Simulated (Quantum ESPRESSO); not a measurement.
**Run report: CoSi₂, single-point calculation (part 1 of 2)**

CoSi₂ (Fm-3m, 3 atoms in the cell), computed with Kohn-Sham DFT of a periodic cell, LDA, GBRV 1.5 LDA, spin-polarised (Quantum ESPRESSO 7.5).

The structure derives from an entry of the Crystallography Open Database. The volume is scaled by 0.98.

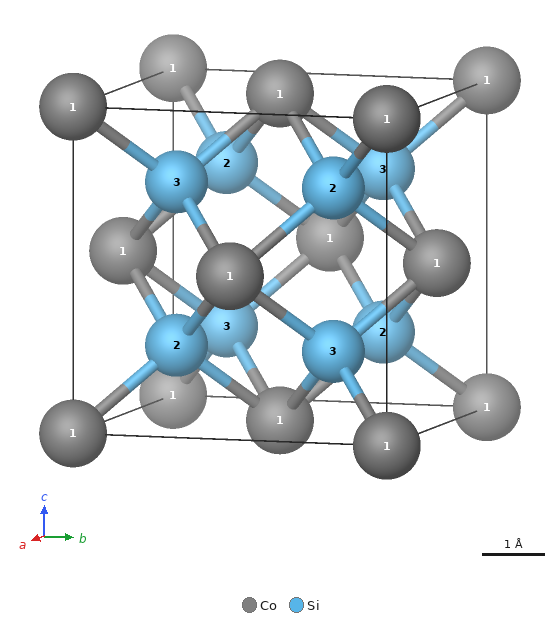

Figure 1. The structure (ball-and-stick view of the cell 4 times as large as that of the calculation, set on its symmetry axes, seen slightly off an axis; atoms are numbered from 1 in the order of the input). Near neighbours in the crystal (not all of them lie inside the picture): Co has 8 Si at 2.30 Å; Si has 4 Co at 2.30 Å.

## Input
```
&CONTROL
  calculation = 'scf'
  prefix = 'pwscf'
  outdir = './tmp'
  pseudo_dir = './pseudo'
  tprnfor = .true.
  tstress = .true.
  disk_io = 'nowf'
/
&SYSTEM
  ibrav = 0
  nat = 3
  ntyp = 2
  ecutwfc = 56
  ecutrho = 448
  nbnd = 22
  occupations = 'smearing'
  smearing = 'fd'
  degauss = 0.00367493
  nspin = 2
  starting_magnetization(1) = 0.1176
  starting_magnetization(2) = 0
/
&ELECTRONS
  conv_thr = 6d-10
  electron_maxstep = 120
  mixing_beta = 0.3
/
ATOMIC_SPECIES
Co    58.9332 co_lda_v1.2.uspp.F.UPF
Si    28.0850 si_lda_v1.uspp.F.UPF
CELL_PARAMETERS angstrom
   0.0000000000    2.6600263041    2.6600263041
   2.6600263041    0.0000000000    2.6600263041
   2.6600263041    2.6600263041    0.0000000000
ATOMIC_POSITIONS crystal
Co     0.0000000000    0.0000000000    0.0000000000
Si     0.7500000000    0.7500000000    0.7500000000
Si     0.2500000000    0.2500000000    0.2500000000
K_POINTS automatic
9 9 9 0 0 0
```

Run on 2 threads of Intel Xeon (Sapphire Rapids), 32 GiB of memory available, shared host.

Launched with:
```bash
OMP_NUM_THREADS=1 mpirun -n 2 pw.x -nk 2 -in pw.in > pw.out
```

## Output
```
This program is part of the open-source Quantum ESPRESSO suite
     for quantum simulation of materials; please cite
         "P. Giannozzi et al., J. Phys.:Condens. Matter 21 395502 (2009);
         "P. Giannozzi et al., J. Phys.:Condens. Matter 29 465901 (2017);
         "P. Giannozzi et al., J. Chem. Phys. 152 154105 (2020);
          URL
     in publications or presentations arising from this work. More details at

     Message from routine setup:
     using ibrav=0 with symmetry is DISCOURAGED, use correct ibrav instead

     K-points division:     npool     =       2
     Subspace diagonalization in iterative solution of the eigenvalue problem:
     a serial algorithm will be used

     G-vector sticks info
     --------------------
     sticks:   dense  smooth     PW     G-vecs:    dense   smooth      PW
     Sum        1555     769    241                40677    14331    2421

     Using Slab Decomposition

     bravais-lattice index     =            0
     lattice parameter (alat)  =       7.1089  a.u.
     unit-cell volume          =     254.0296 (a.u.)^3
     number of atoms/cell      =            3
     number of atomic types    =            2
     number of electrons       =        25.00
     number of Kohn-Sham states=           22
     kinetic-energy cutoff     =      56.0000  Ry
     charge density cutoff     =     448.0000  Ry
     scf convergence threshold =      6.0E-10
     mixing beta               =       0.3000
     number of iterations used =            8  plain     mixing
     Exchange-correlation= SLA  PZ   NOGX NOGC
                           (   1   1   0   0   0   0   0)

     celldm(1)=   7.108857  celldm(2)=   0.000000  celldm(3)=   0.000000
     celldm(4)=   0.000000  celldm(5)=   0.000000  celldm(6)=   0.000000

     crystal axes: (cart. coord. in units of alat)
               a(1) = (   0.000000   0.707107   0.707107 )
               a(2) = (   0.707107   0.000000   0.707107 )
               a(3) = (   0.707107   0.707107   0.000000 )

     reciprocal axes: (cart. coord. in units 2 pi/alat)
               b(1) = ( -0.707107  0.707107  0.707107 )
               b(2) = (  0.707107 -0.707107  0.707107 )
               b(3) = (  0.707107  0.707107 -0.707107 )

     PseudoPot. # 1 for Co read from file:
     co_lda_v1.2.uspp.F.UPF
     Pseudo is Ultrasoft + core correction, Zval = 17.0
     Generated by new atomic code, or converted to UPF format
     Using radial grid of  863 points,  6 beta functions with:
                l(1) =   0
                l(2) =   0
                l(3) =   1
                l(4) =   1
                l(5) =   2
                l(6) =   2
     Q(r) pseudized with  8 coefficients,  rinner =    1.200   1.200   1.200
                                                       1.200   1.200

     PseudoPot. # 2 for Si read from file:
     si_lda_v1.uspp.F.UPF
     Pseudo is Ultrasoft + core correction, Zval =  4.0
     Generated by new atomic code, or converted to UPF format
     Using radial grid of  899 points,  6 beta functions with:
                l(1) =   0
                l(2) =   0
                l(3) =   1
                l(4) =   1
                l(5) =   2
                l(6) =   2
     Q(r) pseudized with  8 coefficients,  rinner =    0.900   0.900   0.900
                                                       0.900   0.900

     atomic species   valence    mass     pseudopotential
     Co               17.00    58.93320     Co( 1.00)
     Si                4.00    28.08500     Si( 1.00)

     Starting magnetic structure
     atomic species   magnetization
     Co              0.118
     Si              0.000

     48 Sym. Ops., with inversion, found

   Cartesian axes

     site n.     atom                  positions (alat units)
         1        Co     tau(   1) = (   0.0000000   0.0000000   0.0000000  )
         2        Si     tau(   2) = (   1.0606602   1.0606602   1.0606602  )
         3        Si     tau(   3) = (   0.3535534   0.3535534   0.3535534  )

     number of k points=    35  Fermi-Dirac smearing, width (Ry)=  0.0037
                       cart. coord. in units 2pi/alat
        k(    1) = (   0.0000000   0.0000000   0.0000000), wk =   0.0013717
        k(    2) = (   0.0785674   0.0785674  -0.0785674), wk =   0.0109739
        k(    3) = (   0.1571348   0.1571348  -0.1571348), wk =   0.0109739
        k(    4) = (   0.2357023   0.2357023  -0.2357023), wk =   0.0109739
        k(    5) = (   0.3142697   0.3142697  -0.3142697), wk =   0.0109739
        k(    6) = (   0.1571348   0.0000000  -0.0000000), wk =   0.0082305
        k(    7) = (   0.2357023   0.0785674  -0.0785674), wk =   0.0329218
        k(    8) = (   0.3142697   0.1571348  -0.1571348), wk =   0.0329218
        k(    9) = (   0.3928371   0.2357023  -0.2357023), wk =   0.0329218
        k(   10) = (  -0.2357023  -0.3928371   0.3928371), wk =   0.0329218
        k(   11) = (  -0.1571348  -0.3142697   0.3142697), wk =   0.0329218
        k(   12) = (  -0.0785674  -0.2357023   0.2357023), wk =   0.0329218
        k(   13) = (  -0.0000000  -0.1571348   0.1571348), wk =   0.0164609
        k(   14) = (   0.3142697   0.0000000  -0.0000000), wk =   0.0082305
        k(   15) = (   0.3928371   0.0785674  -0.0785674), wk =   0.0329218
        k(   16) = (   0.4714045   0.1571348  -0.1571348), wk =   0.0329218
        k(   17) = (  -0.1571348  -0.4714045   0.4714045), wk =   0.0329218
        k(   18) = (  -0.0785674  -0.3928371   0.3928371), wk =   0.0329218
        k(   19) = (  -0.0000000  -0.3142697   0.3142697), wk =   0.0164609
        k(   20) = (   0.4714045   0.0000000  -0.0000000), wk =   0.0082305
        k(   21) = (   0.5499719   0.0785674  -0.0785674), wk =   0.0329218
        k(   22) = (  -0.0785674  -0.5499719   0.5499719), wk =   0.0329218
        k(   23) = (  -0.0000000  -0.4714045   0.4714045), wk =   0.0164609
        k(   24) = (   0.6285394   0.0000000  -0.0000000), wk =   0.0082305
        k(   25) = (  -0.0000000  -0.6285394   0.6285394), wk =   0.0164609
        k(   26) = (   0.3142697   0.1571348  -0.0000000), wk =   0.0329218
        k(   27) = (   0.3928371   0.2357023  -0.0785674), wk =   0.0658436
        k(   28) = (  -0.2357023  -0.3928371   0.5499719), wk =   0.0658436
        k(   29) = (   0.4714045   0.1571348  -0.0000000), wk =   0.0329218
        k(   30) = (  -0.1571348  -0.4714045   0.6285394), wk =   0.0658436
        k(   31) = (  -0.0785674  -0.3928371   0.5499719), wk =   0.0658436
        k(   32) = (   0.0000000  -0.3142697   0.4714045), wk =   0.0329218
        k(   33) = (  -0.0785674  -0.5499719   0.7071068), wk =   0.0329218
        k(   34) = (  -0.0000000  -0.4714045   0.6285394), wk =   0.0329218
        k(   35) = (  -0.0785674  -0.3928371   0.7071068), wk =   0.0329218

     Dense  grid:    40677 G-vectors     FFT dimensions: (  48,  48,  48)

     Smooth grid:    14331 G-vectors     FFT dimensions: (  36,  36,  36)

     Check: negative core charge=   -0.000010
     Generating pointlists ...
     new r_m :   0.2526 (alat units)  1.7957 (a.u.) for type    1
     new r_m :   0.2526 (alat units)  1.7957 (a.u.) for type    2

     Initial potential from superposition of free atoms

     starting charge      23.9988, renormalised to      25.0000
     Starting wfcs are   21 randomized atomic wfcs +    1 random wfcs

     Self-consistent Calculation

     iteration #  1     ecut=    56.00 Ry     beta= 0.30
     Davidson diagonalization with overlap
     ethr =  1.00E-02,  avg # of iterations =  5.7

     total energy              =    -312.16130547 Ry
     estimated scf accuracy    <      14.93252243 Ry

     total magnetization       =     1.39 Bohr mag/cell
     absolute magnetization    =     1.45 Bohr mag/cell

     iteration #  2     ecut=    56.00 Ry     beta= 0.30
     Davidson diagonalization with overlap
     ethr =  1.00E-02,  avg # of iterations =  3.1

     total energy              =    -317.17832909 Ry
     estimated scf accuracy    <      14.16325399 Ry

     total magnetization       =     0.14 Bohr mag/cell
     absolute magnetization    =     0.16 Bohr mag/cell

     iteration #  3     ecut=    56.00 Ry     beta= 0.30
     Davidson diagonalization with overlap
     ethr =  1.00E-02,  avg # of iterations =  2.0

     total energy              =    -317.77108372 Ry
     estimated scf accuracy    <       1.98015666 Ry

     total magnetization       =     0.20 Bohr mag/cell
     absolute magnetization    =     0.28 Bohr mag/cell

     iteration #  4     ecut=    56.00 Ry     beta= 0.30
     Davidson diagonalization with overlap
     ethr =  7.92E-03,  avg # of iterations =  1.0

     total energy              =    -317.94479846 Ry
     estimated scf accuracy    <       0.68557195 Ry

     total magnetization       =     0.22 Bohr mag/cell
     absolute magnetization    =     0.38 Bohr mag/cell

     iteration #  5     ecut=    56.00 Ry     beta= 0.30
     Davidson diagonalization with overlap
     ethr =  2.74E-03,  avg # of iterations =  2.0

     total energy              =    -317.43219335 Ry
     estimated scf accuracy    <       2.73700441 Ry

     total magnetization       =     0.02 Bohr mag/cell
     absolute magnetization    =     0.14 Bohr mag/cell

     iteration #  6     ecut=    56.00 Ry     beta= 0.30
     Davidson diagonalization with overlap
     ethr =  2.74E-03,  avg # of iterations =  2.0

     total energy              =    -317.75456993 Ry
     estimated scf accuracy    <       0.07957916 Ry

     total magnetization       =     0.10 Bohr mag/cell
     absolute magnetization    =     0.21 Bohr mag/cell

     iteration #  7     ecut=    56.00 Ry     beta= 0.30
     Davidson diagonalization with overlap
     ethr =  3.18E-04,  avg # of iterations =  1.6

     total energy              =    -317.69093481 Ry
     estimated scf accuracy    <       0.10396515 Ry

     total magnetization       =     0.14 Bohr mag/cell
     absolute magnetization    =     0.30 Bohr mag/cell

     iteration #  8     ecut=    56.00 Ry     beta= 0.30
     Davidson diagonalization with overlap
     ethr =  3.18E-04,  avg # of iterations =  2.3

     total energy              =    -317.73969317 Ry
     estimated scf accuracy    <       0.45092437 Ry

     total magnetization       =    -0.01 Bohr mag/cell
     absolute magnetization    =     0.04 Bohr mag/cell

     iteration #  9     ecut=    56.00 Ry     beta= 0.30
     Davidson diagonalization with overlap
     ethr =  3.18E-04,  avg # of iterations =  1.1

     total energy              =    -317.72471283 Ry
     estimated scf accuracy    <       0.12244084 Ry

     total magnetization       =    -0.01 Bohr mag/cell
     absolute magnetization    =     0.01 Bohr mag/cell

     iteration # 10     ecut=    56.00 Ry     beta= 0.30
     Davidson diagonalization with overlap
     ethr =  3.18E-04,  avg # of iterations =  1.1

     total energy              =    -317.73691784 Ry
     estimated scf accuracy    <       0.00097645 Ry

     total magnetization       =    -0.00 Bohr mag/cell
     absolute magnetization    =     0.01 Bohr mag/cell

     iteration # 11     ecut=    56.00 Ry     beta= 0.30
     Davidson diagonalization with overlap
     ethr =  3.91E-06,  avg # of iterations =  3.4

     total energy              =    -317.73689257 Ry
     estimated scf accuracy    <       0.00165459 Ry

     total magnetization       =     0.01 Bohr mag/cell
     absolute magnetization    =     0.02 Bohr mag/cell

     iteration # 12     ecut=    56.00 Ry     beta= 0.30
     Davidson diagonalization with overlap
     ethr =  3.91E-06,  avg # of iterations =  1.0

     total energy              =    -317.73682490 Ry
     estimated scf accuracy    <       0.00053317 Ry

     total magnetization       =     0.01 Bohr mag/cell
     absolute magnetization    =     0.01 Bohr mag/cell

     iteration # 13     ecut=    56.00 Ry     beta= 0.30
     Davidson diagonalization with overlap
     ethr =  2.13E-06,  avg # of iterations =  1.0

     total energy              =    -317.73684577 Ry
     estimated scf accuracy    <       0.00007051 Ry

     total magnetization       =    -0.00 Bohr mag/cell
     absolute magnetization    =     0.00 Bohr mag/cell

     iteration # 14     ecut=    56.00 Ry     beta= 0.30
     Davidson diagonalization with overlap
     ethr =  2.82E-07,  avg # of iterations =  1.3

     total energy              =    -317.73685246 Ry
     estimated scf accuracy    <       0.00000134 Ry

     total magnetization       =    -0.00 Bohr mag/cell
     absolute magnetization    =     0.00 Bohr mag/cell

     iteration # 15     ecut=    56.00 Ry     beta= 0.30
     Davidson diagonalization with overlap
     ethr =  5.35E-09,  avg # of iterations =  2.5

     total energy              =    -317.73685256 Ry
     estimated scf accuracy    <       0.00000375 Ry

     total magnetization       =    -0.00 Bohr mag/cell
     absolute magnetization    =     0.00 Bohr mag/cell

     iteration # 16     ecut=    56.00 Ry     beta= 0.30
     Davidson diagonalization with overlap
     ethr =  5.35E-09,  avg # of iterations =  1.0

     total energy              =    -317.73685267 Ry
     estimated scf accuracy    <       0.00000045 Ry

     total magnetization       =    -0.00 Bohr mag/cell
     absolute magnetization    =     0.00 Bohr mag/cell

     iteration # 17     ecut=    56.00 Ry     beta= 0.30
     Davidson diagonalization with overlap
     ethr =  1.80E-09,  avg # of iterations =  1.0

     total energy              =    -317.73685269 Ry
     estimated scf accuracy    <       0.00000004 Ry

     total magnetization       =    -0.00 Bohr mag/cell
     absolute magnetization    =     0.00 Bohr mag/cell

     iteration # 18     ecut=    56.00 Ry     beta= 0.30
     Davidson diagonalization with overlap
     ethr =  1.58E-10,  avg # of iterations =  2.4

     Magnetic moment per site  (integrated on atomic sphere of radius R)
     atom   1 (R=0.253)  charge= 15.4925  magn= -0.0000
     atom   2 (R=0.253)  charge=  1.7327  magn= -0.0000
     atom   3 (R=0.253)  charge=  1.7327  magn= -0.0000

     End of self-consistent calculation

 ------ SPIN UP ------------

          k = 0.0000 0.0000 0.0000 (  1807 PWs)   bands (ev):

   -81.1720 -44.9152 -44.9152 -44.9152  -0.4045   8.6609   8.6609   8.6609
    10.8612  10.8612  13.6859  16.3018  16.3018  16.3018  16.3701  16.3701
    16.3701  18.5476  18.5476  18.5476  21.1902  21.1902

          k = 0.0786 0.0786-0.0786 (  1823 PWs)   bands (ev):

   -81.1720 -44.9156 -44.9153 -44.9153  -0.2144   8.2184   8.7281   8.7281
    10.8066  10.8066  13.6661  14.6275  15.3274  15.3274  17.3183  17.3183
    18.1365  18.1365  18.2128  18.3576  22.2246  22.2246

          k = 0.1571 0.1571-0.1571 (  1811 PWs)   bands (ev):

   -81.1719 -44.9165 -44.9154 -44.9154   0.3492   7.1005   8.8974   8.8974
    10.7224  10.7224  12.2791  14.3230  14.3230  15.0123  16.9764  16.9764
    17.6083  19.1784  19.1784  20.0289  24.2534  24.2534

          k = 0.2357 0.2357-0.2357 (  1820 PWs)   bands (ev):

   -81.1719 -44.9175 -44.9156 -44.9156   1.2635   5.6150   9.0687   9.0687
    10.7893  10.7893  11.1764  13.3179  13.3179  15.4745  16.5553  16.5553
    17.2757  20.9125  20.9125  21.6165  26.5233  26.5233

          k = 0.3143 0.3143-0.3143 (  1802 PWs)   bands (ev):

   -81.1718 -44.9181 -44.9157 -44.9157   2.4652   4.0556   9.1487   9.1487
    10.6515  11.0673  11.0673  12.5227  12.5227  15.5368  16.3745  16.3745
    17.2903  22.7755  22.7755  23.3916  25.9480  26.1048

          k = 0.1571 0.0000-0.0000 (  1820 PWs)   bands (ev):

   -81.1719 -44.9156 -44.9154 -44.9154  -0.1510   8.2525   8.6769   8.6769
    10.6196  10.9266  13.9457  14.4207  14.4207  15.3354  16.9176  17.0875
    18.5852  18.5852  18.8648  18.8648  21.2139  22.9774

          k = 0.2357 0.0786-0.0786 (  1811 PWs)   bands (ev):

   -81.1719 -44.9162 -44.9155 -44.9155   0.2881   7.4848   8.7536   8.8268
    10.3496  10.9615  12.7043  13.5989  14.2108  14.9213  16.9127  17.2914
    18.3094  18.7634  20.0371  20.2829  22.3770  24.5051

          k = 0.3143 0.1571-0.1571 (  1811 PWs)   bands (ev):

   -81.1719 -44.9172 -44.9157 -44.9157   1.0860   6.1955   8.9077   8.9870
    10.1896  11.0321  11.3632  12.8408  13.4398  15.1000  17.3072  17.5152
    17.8354  18.7839  21.6953  22.0592  24.4872  26.5460

          k = 0.3928 0.2357-0.2357 (  1801 PWs)   bands (ev):

   -81.1718 -44.9179 -44.9159 -44.9158   2.2005   4.6781   8.9579   9.0774
    10.1733  10.8624  11.1696  12.2460  12.6236  15.1435  16.9686  17.4549
    17.9903  20.2263  23.3693  23.8228  25.5479  25.7665

          k =-0.2357-0.3928 0.3928 (  1795 PWs)   bands (ev):

   -81.1718 -44.9181 -44.9160 -44.9158   3.0185   3.7416   8.7895   9.2321
    10.2162  10.9142  11.1113  12.0664  12.4063  15.2213  16.6677  17.2731
    18.2305  22.2551  22.6025  23.0844  26.4346  26.7156

          k =-0.1571-0.3143 0.3143 (  1801 PWs)   bands (ev):

   -81.1719 -44.9177 -44.9159 -44.9156   1.7982   5.1809   8.6400   9.3201
    10.4768  10.6704  11.1208  12.2170  13.2358  15.4717  16.5505  16.8940
    18.5831  20.6309  21.0681  23.8493  24.9470  26.8311

          k =-0.0786-0.2357 0.2357 (  1812 PWs)   bands (ev):

   -81.1719 -44.9168 -44.9158 -44.9155   0.7814   6.6269   8.5826   9.1840
    10.3860  10.9330  11.6693  12.7934  14.3665  15.7474  16.4615  16.5530
    18.9042  18.9904  19.6769  22.1052  23.5091  26.4697
```

Run time: the LDA single point behind this (3 atoms in its input) needed 35 s (wall time) on 2 MPI ranks of Intel Xeon Platinum 8488C (Sapphire Rapids). The machine was shared with other jobs, which can slow a run.
